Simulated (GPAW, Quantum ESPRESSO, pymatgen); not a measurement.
**Which functional reproduces the cell of YPt3?**

A determination of YPt3 (Journal of the Less-Common Metals 23 271 1971; from the Crystallography Open Database) has the symmetry Pm-3m by its coordinates and, in the standard setting, a = 4.0761 Å; the temperature isn't stated. Of 1 other database entry left by a screen for date, conditions and known doubts (one for each paper, copies merged, outliers from papers on other subjects dropped), 1 agrees within 0.3 % on the edges; its volume differs by -0.5 %. The runs start from another database entry of the same phase, one of these (a = 4.0690 Å). The calculations give a static lattice, without the thermal and zero-point expansion that the measured cell holds, so a cell somewhat smaller than measured can be the better one. The base settings aren't converged: a higher cutoff moves the PBEsol volume by +0.3 %. How near does each level of theory come, and at what cost?

Program: Quantum ESPRESSO 7.5. Level of theory: plane-wave DFT, scalar-relativistic, without spin-orbit coupling; levels PBEsol, LDA, vdW-DF-cx, rVV10, rev-vdW-DF2 and PBEsol-D3(BJ), program as each step says. Results are calculated unless marked as measured.

## 1. The structure

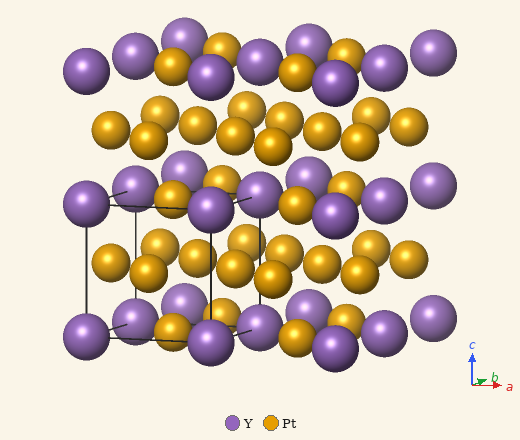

Start, viewed slightly off an axis; yttrium purple, platinum orange. 2×2×2 cells are drawn. Some periodic images of atoms are drawn too.

As a file:

```cif
data_structure
_symmetry_space_group_name_H-M 'P 1'
_symmetry_Int_Tables_number 1
_cell_length_a 4.0690
_cell_length_b 4.0690
_cell_length_c 4.0690
_cell_angle_alpha 90.000
_cell_angle_beta 90.000
_cell_angle_gamma 90.000
_cell_volume 67.37
loop_
_atom_site_label
_atom_site_type_symbol
_atom_site_fract_x
_atom_site_fract_y
_atom_site_fract_z
_atom_site_occupancy
Y1 Y 0.00000 0.00000 0.00000 1
Pt2 Pt 0.00000 0.50000 0.50000 1
Pt3 Pt 0.50000 0.00000 0.50000 1
Pt4 Pt 0.50000 0.50000 0.00000 1
```

## 2. PBEsol, the base run (Quantum ESPRESSO, GBRV 1.5 ultrasoft)

The work starts with PBEsol at the base settings of this series. The cutoff is 544 eV.

Input file pw.in:

```
&control
  calculation = 'vc-relax'
  pseudo_dir = './'
  outdir = './tmp'
  disk_io = 'none'
  tstress = .true.
  tprnfor = .true.
  forc_conv_thr = 3.89e-04
  etot_conv_thr = 1.0e-4
  nstep = 60
/
&system
  ibrav = 0
  nat = 4
  ntyp = 2
  ecutwfc = 40
  ecutrho = 240
  occupations = 'smearing'
  smearing = 'fd'
  degauss = 0.00367
/
&electrons
  conv_thr = 2.0e-08
  mixing_beta = 0.4
  electron_maxstep = 120
/
&ions
/
&cell
  press_conv_thr = 0.15
/
ATOMIC_SPECIES
  Y 88.906 y_pbesol_v1.4.uspp.F.UPF
  Pt 195.084 pt_pbesol_v1.4.uspp.F.UPF
CELL_PARAMETERS angstrom
  4.06900000 0.00000000 0.00000000
  0.00000000 4.06900000 0.00000000
  0.00000000 0.00000000 4.06900000
ATOMIC_POSITIONS crystal
  Y 0.00000000 0.00000000 0.00000000
  Pt 0.00000000 0.50000000 0.50000000
  Pt 0.50000000 0.00000000 0.50000000
  Pt 0.50000000 0.50000000 0.00000000
K_POINTS automatic
  8 8 8 0 0 0
```

On the command line:

```bash
OMP_NUM_THREADS=1 mpirun -n 4 pw.x -nk 4 -in pw.in > pw.x.log
```

Log:

```text
Program PWSCF v.7.5 starts

     This program is part of the open-source Quantum ESPRESSO suite
     for quantum simulation of materials; please cite
         "P. Giannozzi et al., J. Phys.:Condens. Matter 21 395502 (2009);
         "P. Giannozzi et al., J. Phys.:Condens. Matter 29 465901 (2017);
         "P. Giannozzi et al., J. Chem. Phys. 152 154105 (2020);
          URL
     in publications or presentations arising from this work. More details at

     Parallel version (MPI & OpenMP), running on       4 processor cores
     Number of MPI processes:                 4
     Threads/MPI process:                     1

     MPI processes distributed on     1 nodes
     30761 MiB available memory on the printing compute node when the environment starts

     Current dimensions of program PWSCF are:
     Max number of different atomic species (ntypx) = 10
     Max number of k-points (npk) =  40000
     Max angular momentum in pseudopotentials (lmaxx) =  4
     Message from routine setup:
     using ibrav=0 with symmetry is DISCOURAGED, use correct ibrav instead

     K-points division:     npool     =       4
     Subspace diagonalization in iterative solution of the eigenvalue problem:
     a serial algorithm will be used

     G-vector sticks info
     --------------------
     sticks:   dense  smooth     PW     G-vecs:    dense   smooth      PW
     Sum        1117     749    241                28425    15515    2721

     Using Slab Decomposition

     bravais-lattice index     =            0
     lattice parameter (alat)  =       7.6893  a.u.
     unit-cell volume          =     454.6317 (a.u.)^3
     number of atoms/cell      =            4
     number of atomic types    =            2
     number of electrons       =        59.00
     number of Kohn-Sham states=           36
     kinetic-energy cutoff     =      40.0000  Ry
     charge density cutoff     =     240.0000  Ry
     scf convergence threshold =      2.0E-08
     mixing beta               =       0.4000
     number of iterations used =            8  plain     mixing
     energy convergence thresh.=      1.0E-04
     force convergence thresh. =      3.9E-04
     press convergence thresh. =      1.5E-01
     Exchange-correlation= SLA  PW   PSX  PSC
                           (   1   4  10   8   0   0   0)
     nstep                     =           60

     celldm(1)=   7.689296  celldm(2)=   0.000000  celldm(3)=   0.000000
     celldm(4)=   0.000000  celldm(5)=   0.000000  celldm(6)=   0.000000

     crystal axes: (cart. coord. in units of alat)
               a(1) = (   1.000000   0.000000   0.000000 )
               a(2) = (   0.000000   1.000000   0.000000 )
               a(3) = (   0.000000   0.000000   1.000000 )

     reciprocal axes: (cart. coord. in units 2 pi/alat)
               b(1) = (  1.000000  0.000000  0.000000 )
               b(2) = (  0.000000  1.000000  0.000000 )
               b(3) = (  0.000000  0.000000  1.000000 )

     PseudoPot. # 1 for Y  read from file:
     ./y_pbesol_v1.4.uspp.F.UPF
     Pseudo is Ultrasoft + core correction, Zval = 11.0
     Generated by new atomic code, or converted to UPF format
     Using radial grid of  885 points,  6 beta functions with:
                l(1) =   0
                l(2) =   0
                l(3) =   1
                l(4) =   1
                l(5) =   2
                l(6) =   2
     Q(r) pseudized with  8 coefficients,  rinner =    1.200   1.200   1.200
                                                       1.200   1.200

     PseudoPot. # 2 for Pt read from file:
     ./pt_pbesol_v1.4.uspp.F.UPF
     Pseudo is Ultrasoft + core correction, Zval = 16.0
     Generated by new atomic code, or converted to UPF format
     Using radial grid of  985 points,  6 beta functions with:
                l(1) =   0
                l(2) =   0
                l(3) =   1
                l(4) =   1
[...]
Q(r) pseudized with  8 coefficients,  rinner =    1.300   1.300   1.300
                                                       1.300   1.300

     atomic species   valence    mass     pseudopotential
     Y                11.00    88.90600     Y ( 1.00)
     Pt               16.00   195.08400     Pt( 1.00)

     48 Sym. Ops., with inversion, found

   Cartesian axes

     site n.     atom                  positions (alat units)
         1        Y      tau(   1) = (   0.0000000   0.0000000   0.0000000  )
         2        Pt     tau(   2) = (   0.0000000   0.5000000   0.5000000  )
         3        Pt     tau(   3) = (   0.5000000   0.0000000   0.5000000  )
         4        Pt     tau(   4) = (   0.5000000   0.5000000   0.0000000  )

     number of k points=    35  Fermi-Dirac smearing, width (Ry)=  0.0037
     [... k-point list left out ...]

     Dense  grid:    28425 G-vectors     FFT dimensions: (  40,  40,  40)

     Smooth grid:    15515 G-vectors     FFT dimensions: (  32,  32,  32)

     Estimated max dynamical RAM per process >      56.72 MB

     Estimated total dynamical RAM >     206.05 MB

     Initial potential from superposition of free atoms

     starting charge      57.4958, renormalised to      59.0000

     negative rho (up, down):  5.365E-01 0.000E+00
     Starting wfcs are   49 randomized atomic wfcs

[...]
crystal axes: (cart. coord. in units of alat)
               a(1) = (   0.996896   0.000000   0.000000 )
               a(2) = (   0.000000   0.996896   0.000000 )
               a(3) = (   0.000000   0.000000   0.996896 )

     reciprocal axes: (cart. coord. in units 2 pi/alat)
               b(1) = (  1.003114  0.000000  0.000000 )
               b(2) = (  0.000000  1.003114  0.000000 )
               b(3) = (  0.000000  0.000000  1.003114 )

     PseudoPot. # 1 for Y  read from file:
     ./y_pbesol_v1.4.uspp.F.UPF
     Pseudo is Ultrasoft + core correction, Zval = 11.0
     Generated by new atomic code, or converted to UPF format
     Using radial grid of  885 points,  6 beta functions with:
[...]
Q(r) pseudized with  8 coefficients,  rinner =    1.200   1.200   1.200
                                                       1.200   1.200

     PseudoPot. # 2 for Pt read from file:
     ./pt_pbesol_v1.4.uspp.F.UPF
     Pseudo is Ultrasoft + core correction, Zval = 16.0
     Generated by new atomic code, or converted to UPF format
     Using radial grid of  985 points,  6 beta functions with:
[...]
l(2) =   0
                l(3) =   1
                l(4) =   1
                l(5) =   2
                l(6) =   2
     Q(r) pseudized with  8 coefficients,  rinner =    1.300   1.300   1.300
                                                       1.300   1.300

     atomic species   valence    mass     pseudopotential
     Y                11.00    88.90600     Y ( 1.00)
     Pt               16.00   195.08400     Pt( 1.00)

     48 Sym. Ops., with inversion, found

   Cartesian axes

     site n.     atom                  positions (alat units)
         1        Y      tau(   1) = (   0.0000000   0.0000000   0.0000000  )
         2        Pt     tau(   2) = (   0.0000000   0.4984480   0.4984480  )
         3        Pt     tau(   3) = (   0.4984480   0.0000000   0.4984480  )
         4        Pt     tau(   4) = (   0.4984480   0.4984480   0.0000000  )

     number of k points=    35  Fermi-Dirac smearing, width (Ry)=  0.0037
     [... k-point list left out ...]

     Dense  grid:    28353 G-vectors     FFT dimensions: (  40,  40,  40)

     Smooth grid:    15515 G-vectors     FFT dimensions: (  32,  32,  32)

     Estimated max dynamical RAM per process >      56.95 MB

     Estimated total dynamical RAM >     207.01 MB

     Initial potential from superposition of free atoms

     starting charge      57.4958, renormalised to      59.0000

[...]
Starting wfcs are   49 randomized atomic wfcs

[...]
per-process dynamical memory:    46.8 Mb

     Self-consistent Calculation

[...]
total energy              =    -724.60373250 Ry
[...]
iteration #  9     ecut=    40.00 Ry     beta= 0.40
     Davidson diagonalization with overlap
     ethr =  7.53E-09,  avg # of iterations =  2.3

[...]
total cpu time spent up to now is       32.3 secs

     total energy              =    -724.60373669 Ry
     estimated scf accuracy    <       0.00000041 Ry

     iteration # 10     ecut=    40.00 Ry     beta= 0.40
     Davidson diagonalization with overlap
     ethr =  7.03E-10,  avg # of iterations =  2.8

[...]
total cpu time spent up to now is       33.2 secs

     total energy              =    -724.60373679 Ry
     estimated scf accuracy    <       0.00000016 Ry

     iteration # 11     ecut=    40.00 Ry     beta= 0.40
     Davidson diagonalization with overlap
     ethr =  2.67E-10,  avg # of iterations =  2.1

     negative rho (up, down):  5.012E-01 0.000E+00

     total cpu time spent up to now is       34.0 secs

     total energy              =    -724.60373682 Ry
     estimated scf accuracy    <          1.5E-09 Ry

     iteration # 12     ecut=    40.00 Ry     beta= 0.40
     Davidson diagonalization with overlap
     ethr =  2.50E-12,  avg # of iterations =  4.2

     negative rho (up, down):  5.012E-01 0.000E+00

     total cpu time spent up to now is       35.1 secs

     total energy              =    -724.60373682 Ry
     estimated scf accuracy    <          3.1E-10 Ry

     iteration # 13     ecut=    40.00 Ry     beta= 0.40
     Davidson diagonalization with overlap
     ethr =  5.26E-13,  avg # of iterations =  2.7

     negative rho (up, down):  5.012E-01 0.000E+00

     total cpu time spent up to now is       35.9 secs

     End of self-consistent calculation
     [... eigenvalues left out ...]
     the Fermi energy is    19.6073 ev

!    total energy              =    -724.60373682 Ry
     estimated scf accuracy    <          7.2E-12 Ry
     smearing contrib. (-TS)   =      -0.00210273 Ry
     internal energy E=F+TS    =    -724.60163410 Ry

     The total energy is F=E-TS. E is the sum of the following terms:
     one-electron contribution =     -95.15278966 Ry
     hartree contribution      =      94.08167508 Ry
     xc contribution           =    -197.49944015 Ry
     ewald contribution        =    -526.03107936 Ry

     convergence has been achieved in  13 iterations

     negative rho (up, down):  5.012E-01 0.000E+00

     Forces acting on atoms (cartesian axes, Ry/au):

     atom    1 type  1   force =     0.00000000    0.00000000    0.00000000
     atom    2 type  2   force =     0.00000000    0.00000000    0.00000000
     atom    3 type  2   force =     0.00000000    0.00000000    0.00000000
     atom    4 type  2   force =     0.00000000    0.00000000    0.00000000

     Total force =     0.000000     Total SCF correction =     0.000000

     Computing stress (Cartesian axis) and pressure

     negative rho (up, down):  5.012E-01 0.000E+00
          total   stress  (Ry/bohr**3)                   (kbar)     P=       -0.08
  -0.00000054   0.00000000   0.00000000           -0.08        0.00        0.00
   0.00000000  -0.00000054   0.00000000            0.00       -0.08        0.00
   0.00000000   0.00000000  -0.00000054            0.00        0.00       -0.08

     Message from routine punch:
     Nothing written, as per user request (disk_io='none')

     [... timings left out ...]
=------------------------------------------------------------------------------=
   JOB DONE.
=------------------------------------------------------------------------------=
```

Elapsed: 37 s, on 4 MPI ranks of Arm Neoverse V1, shared host; peak memory 0.37 GiB; 2.5 min of CPU time.

Step by step:

```
step  energy less that of the first step (eV)  largest force (eV/Å)  volume (Å³)
   1                                   0.0000                0.0000        67.37
   2                                  -0.0036                0.0000        66.75
   3                                  -0.0036                0.0000        66.74
   4                                  -0.0004                0.0000        66.74
```

| conventional cell, symmetrised | before | after | change |
| --- | --- | --- | --- |
| a (Å) | 4.069 | 4.056 | -0.3 % |
| b (Å) | 4.069 | 4.056 | -0.3 % |
| c (Å) | 4.069 | 4.056 | -0.3 % |
| volume (Å³/atom) | 16.84 | 16.69 | -0.9 % |

Final coordinates:

```
Y Pt
1.0
     4.05637    0.00000    0.00000
     0.00000    4.05637    0.00000
     0.00000    0.00000    4.05637
Y Pt
1 3
Direct
  0.00000 0.00000 0.00000
  0.00000 0.50000 0.50000
  0.50000 0.00000 0.50000
  0.50000 0.50000 0.00000
```

Quantum ESPRESSO ends a cell relaxation with one calculation on a basis chosen anew, whose energy isn't comparable with those of the walk. The program keeps the symmetry of the start, so no distortion to lower symmetry was tested.

Conventional cell: a = 4.0564 Å (-0.48 %); volume 16.686 Å³ an atom.

PBEsol: volume error -1.4 %.

## 3. LDA

LDA binds too strongly as a rule, so it should give a small cell.

pw.in: that of step 2 with these lines changed.

```diff
@@ -32,4 +32,4 @@
 ATOMIC_SPECIES
-  Y 88.906 y_pbesol_v1.4.uspp.F.UPF
-  Pt 195.084 pt_pbesol_v1.4.uspp.F.UPF
+  Y 88.906 y_lda_v1.4.uspp.F.UPF
+  Pt 195.084 pt_lda_v1.4.uspp.F.UPF
 CELL_PARAMETERS angstrom
```

Log:

```text
[banner, memory and clock lines left out]
Program PWSCF v.7.5 starts

          URL

     Message from routine setup:
     using ibrav=0 with symmetry is DISCOURAGED, use correct ibrav instead

     G-vector sticks info

     bravais-lattice index     =            0
     lattice parameter (alat)  =       7.6893  a.u.
     unit-cell volume          =     454.6317 (a.u.)^3
     number of atoms/cell      =            4
[...]
Computing stress (Cartesian axis) and pressure

     negative rho (up, down):  4.916E-01 0.000E+00
          total   stress  (Ry/bohr**3)                   (kbar)     P=       -0.20
[...]
0.00000000  -0.00000133   0.00000000            0.00       -0.20        0.00
   0.00000000   0.00000000  -0.00000133            0.00        0.00       -0.20

     Message from routine punch:
     Nothing written, as per user request (disk_io='none')

     [... timings left out ...]
[key lines of the parts left out:]
!    total energy              =    -725.53132899 Ry
the Fermi energy is    19.9756 ev
convergence has been achieved in  13 iterations
```

Elapsed: 38 s, on 4 MPI ranks; peak memory 0.37 GiB; 2.5 min of CPU time.

Conventional cell: a = 4.0274 Å (-1.19 %); volume 16.332 Å³ an atom.

LDA: volume error -3.5 %, against -1.4 % for PBEsol; the edges move by 0.71 % at most.

## 4. vdW-DF-cx

vdW-DF-cx is a nonlocal functional that holds dispersion in the density itself; it runs on the PBE potentials.

pw.in: that of step 3 with these lines changed.

```diff
@@ -20,2 +20,3 @@
   degauss = 0.00367
+  input_dft = 'vdw-df-cx'
 /
@@ -32,4 +33,4 @@
 ATOMIC_SPECIES
-  Y 88.906 y_lda_v1.4.uspp.F.UPF
-  Pt 195.084 pt_lda_v1.4.uspp.F.UPF
+  Y 88.906 y_pbe_v1.4.uspp.F.UPF
+  Pt 195.084 pt_pbe_v1.4.uspp.F.UPF
 CELL_PARAMETERS angstrom
```

Log:

```text
[banner, memory and clock lines left out]
Program PWSCF v.7.5 starts

          URL

     IMPORTANT: XC functional enforced from input :
     Exchange-correlation= VDW-DF-CX
                           (   1   4  27   0   1   0   0)
     Any further DFT definition will be discarded
     Please, verify this is what you really want

     Message from routine setup:
     using ibrav=0 with symmetry is DISCOURAGED, use correct ibrav instead

[...]
0.00000000   0.00000000  -0.00000047            0.00        0.00       -0.07

     Message from routine punch:
     Nothing written, as per user request (disk_io='none')

     [... timings left out ...]
Note: The following floating-point exceptions are signalling: IEEE_UNDERFLOW_FLAG
Note: The following floating-point exceptions are signalling: IEEE_UNDERFLOW_FLAG
Note: The following floating-point exceptions are signalling: IEEE_UNDERFLOW_FLAG
Note: The following floating-point exceptions are signalling: IEEE_UNDERFLOW_FLAG
[key lines of the parts left out:]
!    total energy              =    -724.13853776 Ry
the Fermi energy is    19.4919 ev
convergence has been achieved in  12 iterations
```

Wall time 62 s (4 MPI ranks); peak memory 0.48 GiB.

Conventional cell: a = 4.0640 Å (-0.30 %); volume 16.781 Å³ an atom.

vdW-DF-cx: volume error -0.9 %, against -1.4 % for PBEsol; the edges move by 0.19 % at most.

## 5. rVV10

rVV10 joins a stiff exchange to a nonlocal correlation term; it runs on the PBE potentials.

pw.in: that of step 4 with these lines changed.

```diff
@@ -20,3 +20,3 @@
   degauss = 0.00367
-  input_dft = 'vdw-df-cx'
+  input_dft = 'rvv10'
 /
```

Log:

```text
[banner, memory and clock lines left out]
Program PWSCF v.7.5 starts

          URL

     IMPORTANT: XC functional enforced from input :
     Exchange-correlation= RVV10
                           (   1   4  13   4  26   0   0)
     Any further DFT definition will be discarded
     Please, verify this is what you really want

     Message from routine setup:
     using ibrav=0 with symmetry is DISCOURAGED, use correct ibrav instead

     G-vector sticks info
[...]
Computing stress (Cartesian axis) and pressure

     negative rho (up, down):  5.167E-01 0.000E+00
          total   stress  (Ry/bohr**3)                   (kbar)     P=       -0.93
[...]
0.00000000  -0.00000634   0.00000000            0.00       -0.93        0.00
   0.00000000   0.00000000  -0.00000634            0.00        0.00       -0.93

     Message from routine punch:
     Nothing written, as per user request (disk_io='none')

     [... timings left out ...]
[key lines of the parts left out:]
!    total energy              =    -725.71724353 Ry
the Fermi energy is    18.2862 ev
convergence has been achieved in  13 iterations
```

It took 62 s on 4 MPI ranks; peak memory 0.48 GiB.

Conventional cell: a = 4.1527 Å (+1.88 %); volume 17.904 Å³ an atom.

rVV10: volume error +5.7 %, against -1.4 % for PBEsol; the edges move by 2.38 % at most.

[end of part 1 of 2]

[Logs are printed without paths, hosts, clocks, repeated set-up lines and the standing remarks that a program may print on its own settings, such as how far it seeks lower states.]

[Hosts, paths, dates, database ids (printed as entryN), source tags and the programs' standing remarks are cut or masked in the printed files.]

[Quantum ESPRESSO's closing line is left out.]
